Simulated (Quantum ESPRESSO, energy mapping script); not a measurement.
# Spin model of CrPdO2 from collinear orders

Aim: the exchange couplings of CrPdO2 from the energies of a few collinear orders, and the ordering temperature that they give.

Program: Quantum ESPRESSO 7.5. Level of theory: PBE with U = 1.75 eV on Cr d, ortho-atomic projectors; plane waves, U on orthogonalised atomic orbitals unless named otherwise, collinear spin, no spin–orbit coupling. Results are calculated unless marked as measured.

### 1. The starting structure

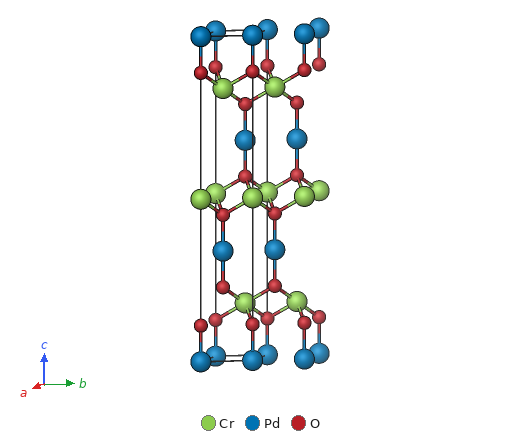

Start, viewed slightly off an axis; chromium green, palladium blue, oxygen red. 1×2×1 cells are drawn. This picture shows the conventional cell, with its axes. Some periodic images of atoms are drawn too.

The cell comes from a database of computed structures, and need not be the one that the compound takes in experiment.

A Hubbard U penalises fractional filling of the shell. It raises the cost of virtual hops to the neighbours, so couplings that rest on such hops usually weaken. These runs use Quantum ESPRESSO.

### 2. Parallel start in cell A (8 atoms)

Each cell gets its own parallel run on the same mesh, so that most of the mesh error cancels in the differences.

The potential files are GBRV's for PBE; pw.x takes the functional from them.

File pw.in:

```
&control
  calculation = 'scf'
  prefix = 'pw'
  outdir = './tmp/'
  pseudo_dir = './pseudo/'
  verbosity = 'low'
/
&system
  ibrav = 0
  nat = 8
  ntyp = 3
  ecutwfc = 45
  ecutrho = 360
  nbnd = 64
  occupations = 'smearing'
  smearing = 'fd'
  degauss = 0.00367493
  nspin = 2
  starting_magnetization(1) = 0.2143
/
&electrons
  conv_thr = 2.0e-08
  electron_maxstep = 120
  mixing_beta = 0.3
  mixing_mode = 'plain'
/
ATOMIC_SPECIES
  Cr 51.9961 Cr.upf
  Pd 106.4200 Pd.upf
  O 15.9990 O.upf
CELL_PARAMETERS angstrom
  -1.47205629 2.54967629 0.00000000
  -4.41616887 -2.54967629 0.00000000
  1.47205629 0.84989209 6.01939764
ATOMIC_POSITIONS crystal
  Cr 0.50000000 0.00000000 0.50000000
  Cr 0.00000000 0.50000000 0.50000000
  Pd 0.50000000 0.50000000 0.00000000
  Pd 0.00000000 0.00000000 0.00000000
  O 0.50000000 0.38867409 0.66602227
  O 0.00000000 0.88867409 0.66602227
  O 0.50000000 0.61132591 0.33397773
  O 0.00000000 0.11132591 0.33397773
K_POINTS automatic
  10 6 5 0 0 0
HUBBARD {ortho-atomic}
U Cr-3d 1.75
```

The run is started by

```console
OMP_NUM_THREADS=1 mpirun -n 4 pw.x -nk 4 -in pw.in > pw.out
```

The log of the run:

```text
Program PWSCF v.7.5 starts
[...]
unit-cell volume          =     609.8445 (a.u.)^3
     number of atoms/cell      =            8
[...]
number of electrons       =        84.00
     number of Kohn-Sham states=           64
     kinetic-energy cutoff     =      45.0000  Ry
     charge density cutoff     =     360.0000  Ry
     scf convergence threshold =      2.0E-08
[...]
Exchange-correlation= SLA  PW   PBE  PBE
[...]
Hubbard projectors: ortho-atomic
     Hubbard parameters of DFT+U (Dudarev formulation) in eV:
[...]
atomic species   magnetization
[...]
4 Sym. Ops., with inversion, found
[...]
number of k points=    96  Fermi-Dirac smearing, width (Ry)=  0.0037
[...]
Number of occupied Hubbard levels =    6.8000
     Atomic wfc used for Hubbard projectors are orthogonalized
[...]
iteration #  1     ecut=    45.00 Ry     beta= 0.30
[...]
Number of occupied Hubbard levels =   16.0417
[...]
total energy              =    -846.26332191 Ry
     estimated scf accuracy    <      72.53986544 Ry
     total magnetization       =     3.80 Bohr mag/cell
     absolute magnetization    =     4.17 Bohr mag/cell
     iteration #  2     ecut=    45.00 Ry     beta= 0.30
[...]
total energy              =    -872.32303950 Ry
     estimated scf accuracy    <     146.89231624 Ry
     total magnetization       =     0.59 Bohr mag/cell
     absolute magnetization    =     0.67 Bohr mag/cell
     iteration #  3     ecut=    45.00 Ry     beta= 0.30
[...]
total energy              =    -879.43874790 Ry
     estimated scf accuracy    <      31.88498222 Ry
     total magnetization       =     0.00 Bohr mag/cell
     absolute magnetization    =     0.48 Bohr mag/cell
     iteration #  4     ecut=    45.00 Ry     beta= 0.30
[...]
total energy              =    -872.82138640 Ry
     estimated scf accuracy    <      23.01510637 Ry
     total magnetization       =     0.14 Bohr mag/cell
     absolute magnetization    =     1.02 Bohr mag/cell
     iteration #  5     ecut=    45.00 Ry     beta= 0.30
[...]
total energy              =    -873.68346316 Ry
     estimated scf accuracy    <      83.76628499 Ry
     total magnetization       =     1.35 Bohr mag/cell
     absolute magnetization    =     2.02 Bohr mag/cell
     iteration #  6     ecut=    45.00 Ry     beta= 0.30
[...]
total energy              =    -877.62984060 Ry
     estimated scf accuracy    <       1.37675629 Ry
     total magnetization       =     4.01 Bohr mag/cell
     absolute magnetization    =     4.56 Bohr mag/cell
     iteration #  7     ecut=    45.00 Ry     beta= 0.30
[...]
total energy              =    -877.56871900 Ry
     estimated scf accuracy    <       4.72979454 Ry
     total magnetization       =     3.57 Bohr mag/cell
     absolute magnetization    =     3.78 Bohr mag/cell
     iteration #  8     ecut=    45.00 Ry     beta= 0.30
[...]
total energy              =    -877.28886735 Ry
     estimated scf accuracy    <       2.01381563 Ry
     total magnetization       =     4.00 Bohr mag/cell
     absolute magnetization    =     4.35 Bohr mag/cell
     iteration #  9     ecut=    45.00 Ry     beta= 0.30
[...]
total energy              =    -877.65357593 Ry
     estimated scf accuracy    <       1.00324778 Ry
     total magnetization       =     5.59 Bohr mag/cell
     absolute magnetization    =     5.73 Bohr mag/cell
     iteration # 10     ecut=    45.00 Ry     beta= 0.30
[...]
total energy              =    -877.59152210 Ry
     estimated scf accuracy    <       0.97294346 Ry
     total magnetization       =     5.59 Bohr mag/cell
     absolute magnetization    =     5.73 Bohr mag/cell
[...]
total energy              =    -877.66094012 Ry
[...]
iteration # 25     ecut=    45.00 Ry     beta= 0.30
[...]
total energy              =    -877.66094651 Ry
     estimated scf accuracy    <       0.00000638 Ry
     total magnetization       =     5.84 Bohr mag/cell
     absolute magnetization    =     6.17 Bohr mag/cell
     iteration # 26     ecut=    45.00 Ry     beta= 0.30
[...]
total energy              =    -877.66094804 Ry
     estimated scf accuracy    <       0.00000103 Ry
     total magnetization       =     5.84 Bohr mag/cell
     absolute magnetization    =     6.17 Bohr mag/cell
     iteration # 27     ecut=    45.00 Ry     beta= 0.30
[...]
total energy              =    -877.66094831 Ry
     estimated scf accuracy    <       0.00000016 Ry
     total magnetization       =     5.84 Bohr mag/cell
     absolute magnetization    =     6.17 Bohr mag/cell
     iteration # 28     ecut=    45.00 Ry     beta= 0.30
[...]
total energy              =    -877.66094834 Ry
     estimated scf accuracy    <       0.00000003 Ry
     total magnetization       =     5.84 Bohr mag/cell
     absolute magnetization    =     6.17 Bohr mag/cell
     iteration # 29     ecut=    45.00 Ry     beta= 0.30
[...]
Magnetic moment per site  (integrated on atomic sphere of radius R)
     atom   1 (R=0.276)  charge= 10.8992  magn=  2.4178
     atom   2 (R=0.276)  charge= 10.8992  magn=  2.4178
     atom   3 (R=0.282)  charge= 12.0007  magn= -0.0064
     atom   4 (R=0.282)  charge= 12.0007  magn= -0.0065
     atom   5 (R=0.276)  charge=  5.4907  magn= -0.0145
     atom   6 (R=0.276)  charge=  5.4907  magn= -0.0145
     atom   7 (R=0.276)  charge=  5.4907  magn= -0.0145
     atom   8 (R=0.276)  charge=  5.4907  magn= -0.0145
     End of self-consistent calculation
     =================== HUBBARD OCCUPATIONS ===================
     ------------------------ ATOM    1 ------------------------
     Tr[ns(  1)] (up, down, total) =   3.57731  0.62502  4.20233
     Atomic magnetic moment for atom   1 =   2.95230
     SPIN  1
     eigenvalues:
       0.325  0.325  0.974  0.975  0.978
     eigenvectors (columns):
      -0.000  0.000 -0.000 -0.032 -0.999
      -0.695  0.401 -0.298 -0.516  0.017
      -0.401 -0.695  0.516 -0.298  0.010
      -0.298 -0.516 -0.695  0.401 -0.013
      -0.516  0.298  0.401  0.695 -0.022
     occupation matrix ns (before diag.):
       0.978 -0.000 -0.000 -0.000 -0.000
      -0.000  0.556 -0.000 -0.000 -0.311
      -0.000 -0.000  0.556 -0.311 -0.000
      -0.000 -0.000 -0.311  0.743  0.000
[...]
SPIN  2
     eigenvalues:
[...]
eigenvectors (columns):
[...]
occupation matrix ns (before diag.):
[...]
------------------------ ATOM    2 ------------------------
     Tr[ns(  2)] (up, down, total) =   3.57732  0.62502  4.20234
     Atomic magnetic moment for atom   2 =   2.95230
     SPIN  1
     eigenvalues:
[...]
eigenvectors (columns):
[...]
occupation matrix ns (before diag.):
[...]
SPIN  2
     eigenvalues:
[...]
eigenvectors (columns):
[...]
occupation matrix ns (before diag.):
       0.053  0.000  0.000 -0.000 -0.000
       0.000  0.160 -0.000 -0.000  0.072
       0.000 -0.000  0.160  0.072 -0.000
      -0.000 -0.000  0.072  0.126 -0.000
      -0.000  0.072 -0.000 -0.000  0.126
     Number of occupied Hubbard levels =    8.4047
     Number of k-points >= 100: set verbosity='high' to print the bands.
     the Fermi energy is    13.2420 ev
!    total energy              =    -877.66094834 Ry
     estimated scf accuracy    <       0.00000001 Ry
     smearing contrib. (-TS)   =      -0.00097059 Ry
     internal energy E=F+TS    =    -877.65997775 Ry
     The total energy is F=E-TS. E is the sum of the following terms:
     one-electron contribution =    -319.26649706 Ry
     hartree contribution      =     212.24287047 Ry
     xc contribution           =    -137.14491621 Ry
     ewald contribution        =    -633.62375290 Ry
     Hubbard energy            =       0.13231794 Ry
     total magnetization       =     5.84 Bohr mag/cell
     absolute magnetization    =     6.17 Bohr mag/cell
     convergence has been achieved in  29 iterations
=------------------------------------------------------------------------------=
   JOB DONE.
=------------------------------------------------------------------------------=
```

The job ended after 7.5 min (4 MPI ranks of Arm Neoverse V2, shared host; peak memory 1.4 GiB; 30 min of CPU time).

Spin moment in the sphere by atom:

```csv
atom,spin moment in the sphere (μB)
Cr1,2.42
Cr2,2.42
Pd3,-0.01
Pd4,-0.01
O5,-0.01
O6,-0.01
O7,-0.01
O8,-0.01
```

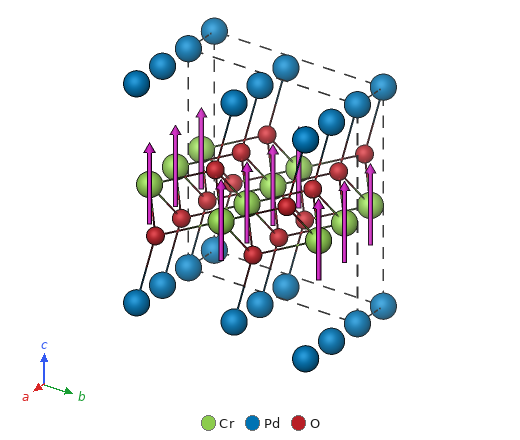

Spin moment in the sphere as arrows, the longest 2.42 μB. Up and down stand for the sign. Arrows give size and sign along the axis of quantisation, drawn up and down the page. Bonds to atoms that aren't drawn are left out. 3×1×1 cells are drawn. Some periodic images of atoms are drawn too.

The run ends ferromagnetic.

### 3. Run 2 (compensated +−; cell A, 8 atoms)

This order reverses 4 of the 6 neighbours at 2.94 Å and 4 of the 6 neighbours at 6.25 Å, counted for an average magnetic atom.

Edit pw.in of step 2 so:

```diff
@@ -10,6 +10,6 @@
   nat = 8
-  ntyp = 3
+  ntyp = 4
   ecutwfc = 45
   ecutrho = 360
-  nbnd = 64
+  nbnd = 61
   occupations = 'smearing'
@@ -19,2 +19,3 @@
   starting_magnetization(1) = 0.2143
+  starting_magnetization(2) = -0.2143
 /
@@ -27,3 +28,4 @@
 ATOMIC_SPECIES
-  Cr 51.9961 Cr.upf
+  Cr1 51.9961 Cr.upf
+  Cr2 51.9961 Cr.upf
   Pd 106.4200 Pd.upf
@@ -35,4 +37,4 @@
 ATOMIC_POSITIONS crystal
-  Cr 0.50000000 0.00000000 0.50000000
-  Cr 0.00000000 0.50000000 0.50000000
+  Cr1 0.50000000 0.00000000 0.50000000
+  Cr2 0.00000000 0.50000000 0.50000000
   Pd 0.50000000 0.50000000 0.00000000
@@ -46,2 +48,3 @@
 HUBBARD {ortho-atomic}
-U Cr-3d 1.75
+U Cr1-3d 1.75
+U Cr2-3d 1.75
```

The log of the run:

```text
[banner, memory and clock lines left out]
Program PWSCF v.7.5 starts
[...]
unit-cell volume          =     609.8445 (a.u.)^3
     number of atoms/cell      =            8
[...]
number of electrons       =        84.00
     number of Kohn-Sham states=           61
     kinetic-energy cutoff     =      45.0000  Ry
     charge density cutoff     =     360.0000  Ry
     scf convergence threshold =      2.0E-08
[...]
Exchange-correlation= SLA  PW   PBE  PBE
[...]
Hubbard projectors: ortho-atomic
     Hubbard parameters of DFT+U (Dudarev formulation) in eV:
[...]
atomic species   magnetization
[...]
4 Sym. Ops., with inversion, found
[...]
number of k points=    96  Fermi-Dirac smearing, width (Ry)=  0.0037
[...]
Number of occupied Hubbard levels =    6.8000
     Atomic wfc used for Hubbard projectors are orthogonalized
[...]
iteration #  1     ecut=    45.00 Ry     beta= 0.30
[...]
Number of occupied Hubbard levels =   16.0717
[...]
total energy              =    -846.10463880 Ry
     estimated scf accuracy    <      72.86071444 Ry
     total magnetization       =     0.00 Bohr mag/cell
     absolute magnetization    =     4.04 Bohr mag/cell
     iteration #  2     ecut=    45.00 Ry     beta= 0.30
[...]
total energy              =    -872.33022833 Ry
     estimated scf accuracy    <     147.47692460 Ry
     total magnetization       =     0.00 Bohr mag/cell
     absolute magnetization    =     0.40 Bohr mag/cell
     iteration #  3     ecut=    45.00 Ry     beta= 0.30
[...]
total energy              =    -879.47850146 Ry
     estimated scf accuracy    <      32.02711317 Ry
     total magnetization       =    -0.00 Bohr mag/cell
     absolute magnetization    =     0.38 Bohr mag/cell
[...]
total energy              =    -877.66393547 Ry
[...]
iteration # 24     ecut=    45.00 Ry     beta= 0.30
[...]
total energy              =    -877.66393555 Ry
     estimated scf accuracy    <       0.00000008 Ry
     total magnetization       =     0.00 Bohr mag/cell
     absolute magnetization    =     6.12 Bohr mag/cell
     iteration # 25     ecut=    45.00 Ry     beta= 0.30
[...]
Magnetic moment per site  (integrated on atomic sphere of radius R)
     atom   1 (R=0.276)  charge= 10.8934  magn=  2.3747
     atom   2 (R=0.276)  charge= 10.8934  magn= -2.3747
     atom   3 (R=0.282)  charge= 12.0013  magn= -0.0121
[...]
atom   7 (R=0.276)  charge=  5.4905  magn=  0.0030
     atom   8 (R=0.276)  charge=  5.4905  magn= -0.0030
     End of self-consistent calculation
     =================== HUBBARD OCCUPATIONS ===================
     ------------------------ ATOM    1 ------------------------
     Tr[ns(  1)] (up, down, total) =   3.55331  0.64815  4.20146
     Atomic magnetic moment for atom   1 =   2.90516
     SPIN  1
     eigenvalues:
       0.312  0.325  0.969  0.972  0.975
     eigenvectors (columns):
      -0.000 -0.012  0.000 -0.990  0.139
      -0.396  0.692 -0.306 -0.080 -0.514
[...]
occupation matrix ns (before diag.):
[...]
SPIN  2
     eigenvalues:
[...]
eigenvectors (columns):
[...]
occupation matrix ns (before diag.):
[...]
------------------------ ATOM    2 ------------------------
     Tr[ns(  2)] (up, down, total) =   0.64816  3.55332  4.20148
     Atomic magnetic moment for atom   2 =  -2.90516
     SPIN  1
     eigenvalues:
[...]
eigenvectors (columns):
[...]
occupation matrix ns (before diag.):
[...]
SPIN  2
     eigenvalues:
[...]
eigenvectors (columns):
[...]
occupation matrix ns (before diag.):
[...]
0.003  0.002 -0.316  0.728  0.007
       0.004 -0.314  0.002  0.007  0.736
     Number of occupied Hubbard levels =    8.4029
     Number of k-points >= 100: set verbosity='high' to print the bands.
     the Fermi energy is    13.2627 ev
!    total energy              =    -877.66393558 Ry
     estimated scf accuracy    <       0.00000001 Ry
     smearing contrib. (-TS)   =      -0.00098955 Ry
     internal energy E=F+TS    =    -877.66294603 Ry
     The total energy is F=E-TS. E is the sum of the following terms:
     one-electron contribution =    -319.17855836 Ry
     hartree contribution      =     212.12683329 Ry
     xc contribution           =    -137.12244653 Ry
     ewald contribution        =    -633.62375290 Ry
     Hubbard energy            =       0.13497847 Ry
     total magnetization       =     0.00 Bohr mag/cell
     absolute magnetization    =     6.12 Bohr mag/cell
     convergence has been achieved in  25 iterations
```

The job ended after 6.3 min (4 MPI ranks; peak memory 1.4 GiB).

Spin moment in the sphere by atom:

```csv
atom,spin moment in the sphere (μB)
Cr1,2.37
Cr2,-2.37
Pd3,-0.01
Pd4,0.01
O5,0.00
O6,0.00
O7,0.00
O8,0.00
```

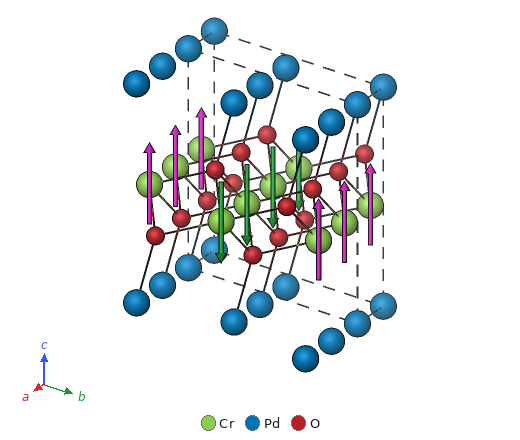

Spin moment in the sphere as arrows, the longest 2.37 μB. Up and down stand for the sign. Arrows give size and sign along the axis of quantisation, drawn up and down the page. The two directions have two colours. Bonds to atoms that aren't drawn are left out. 3×1×1 cells are drawn. Some periodic images of atoms are drawn too.

The run ends antiferromagnetic, 20.26 meV a magnetic atom below the parallel order of its cell (energies taken at zero occupation width, not the printed F).

### 4. Order 3: parallel, cell B of 8 atoms

A new cell needs its own zero of energy.

This run holds the same structure in another cell (α 105.8 → 97.8°, β 90.0 → 103.6°).

File pw.in:

```
&control
  calculation = 'scf'
  prefix = 'pw'
  outdir = './tmp/'
  pseudo_dir = './pseudo/'
  verbosity = 'low'
/
&system
  ibrav = 0
  nat = 8
  ntyp = 3
  ecutwfc = 45
  ecutrho = 360
  nbnd = 64
  occupations = 'smearing'
  smearing = 'fd'
  degauss = 0.00367493
  nspin = 2
  starting_magnetization(1) = 0.2143
/
&electrons
  conv_thr = 2.0e-08
  electron_maxstep = 120
  mixing_beta = 0.3
  mixing_mode = 'plain'
/
ATOMIC_SPECIES
  Cr 51.9961 Cr.upf
  Pd 106.4200 Pd.upf
  O 15.9990 O.upf
CELL_PARAMETERS angstrom
  -2.94411258 0.00000000 0.00000000
  0.00000000 5.09935257 0.00000000
  1.47205629 -0.84989209 -6.01939764
ATOMIC_POSITIONS crystal
  Cr 0.25000000 0.75000000 0.50000000
  Cr 0.75000000 0.25000000 0.50000000
  Pd 0.00000000 0.00000000 0.00000000
  Pd 0.50000000 0.50000000 0.00000000
  O 0.66698886 0.55566295 0.33397773
  O 0.16698886 0.05566296 0.33397773
  O 0.83301114 0.94433705 0.66602227
  O 0.33301114 0.44433704 0.66602227
K_POINTS automatic
  10 6 10 0 0 0
HUBBARD {ortho-atomic}
U Cr-3d 1.75
```

The log of the run:

```text
[banner, memory and clock lines left out]
Program PWSCF v.7.5 starts
[...]
unit-cell volume          =     609.8445 (a.u.)^3
     number of atoms/cell      =            8
[...]
number of electrons       =        84.00
     number of Kohn-Sham states=           64
     kinetic-energy cutoff     =      45.0000  Ry
     charge density cutoff     =     360.0000  Ry
[...]
The total energy is F=E-TS. E is the sum of the following terms:
     one-electron contribution =    -319.26650152 Ry
     hartree contribution      =     212.24283785 Ry
     xc contribution           =    -137.14489046 Ry
     ewald contribution        =    -633.62375331 Ry
     Hubbard energy            =       0.13232504 Ry
     total magnetization       =     5.84 Bohr mag/cell
     absolute magnetization    =     6.17 Bohr mag/cell
     convergence has been achieved in  29 iterations
[key lines of the parts left out:]
!    total energy              =    -877.66095047 Ry
the Fermi energy is    13.2410 ev
```

The job ended after 13 min (4 MPI ranks; peak memory 1.9 GiB).

The run ends ferromagnetic. For each magnetic atom its energy differs from the parallel run of the first cell by -0.02 meV, an error that one common reference would have brought in.

### 5. Run 4 (compensated +−; cell B, 8 atoms)

This order reverses 4 of the 6 neighbours at 2.94 Å and 2 of the 6 neighbours at 6.25 Å, counted for an average magnetic atom.

Edit pw.in of step 4 so:

```diff
@@ -10,6 +10,6 @@
   nat = 8
-  ntyp = 3
+  ntyp = 4
   ecutwfc = 45
   ecutrho = 360
-  nbnd = 64
+  nbnd = 61
   occupations = 'smearing'
@@ -19,2 +19,3 @@
   starting_magnetization(1) = 0.2143
+  starting_magnetization(2) = -0.2143
 /
@@ -27,3 +28,4 @@
 ATOMIC_SPECIES
-  Cr 51.9961 Cr.upf
+  Cr1 51.9961 Cr.upf
+  Cr2 51.9961 Cr.upf
   Pd 106.4200 Pd.upf
@@ -35,4 +37,4 @@
 ATOMIC_POSITIONS crystal
-  Cr 0.25000000 0.75000000 0.50000000
-  Cr 0.75000000 0.25000000 0.50000000
+  Cr1 0.25000000 0.75000000 0.50000000
+  Cr2 0.75000000 0.25000000 0.50000000
   Pd 0.00000000 0.00000000 0.00000000
@@ -46,2 +48,3 @@
 HUBBARD {ortho-atomic}
-U Cr-3d 1.75
+U Cr1-3d 1.75
+U Cr2-3d 1.75
```

The log of the run:

```text
[banner, memory and clock lines left out]
Program PWSCF v.7.5 starts
[...]
unit-cell volume          =     609.8445 (a.u.)^3
     number of atoms/cell      =            8
[...]
number of electrons       =        84.00
     number of Kohn-Sham states=           61
     kinetic-energy cutoff     =      45.0000  Ry
     charge density cutoff     =     360.0000  Ry
[...]
The total energy is F=E-TS. E is the sum of the following terms:
     one-electron contribution =    -319.17589847 Ry
     hartree contribution      =     212.12107365 Ry
     xc contribution           =    -137.12021011 Ry
     ewald contribution        =    -633.62375331 Ry
     Hubbard energy            =       0.13535117 Ry
     total magnetization       =     0.00 Bohr mag/cell
     absolute magnetization    =     6.07 Bohr mag/cell
     convergence has been achieved in  28 iterations
[key lines of the parts left out:]
!    total energy              =    -877.66442154 Ry
the Fermi energy is    13.2682 ev
```

Wall time 12 min (4 MPI ranks); peak memory 1.9 GiB.

The run ends antiferromagnetic, 23.56 meV a magnetic atom below the parallel order of its cell (energies taken at zero occupation width, not the printed F).

[end of part 1 of 2]

[Logs and program files are shortened in this print: banners, set-up blocks, solver, clock and traceback lines can be left out without a mark of their own.]

[Logs are printed without paths, hosts, clocks, repeated set-up lines and the standing remarks that a program may print on its own settings, such as how far it seeks lower states.]

[Hosts, paths, dates, database ids (printed as entryN), source tags and the programs' standing remarks are cut or masked in the printed files.]

[Where a cell is said to come from a database of computed structures, the database is the Materials Project.]
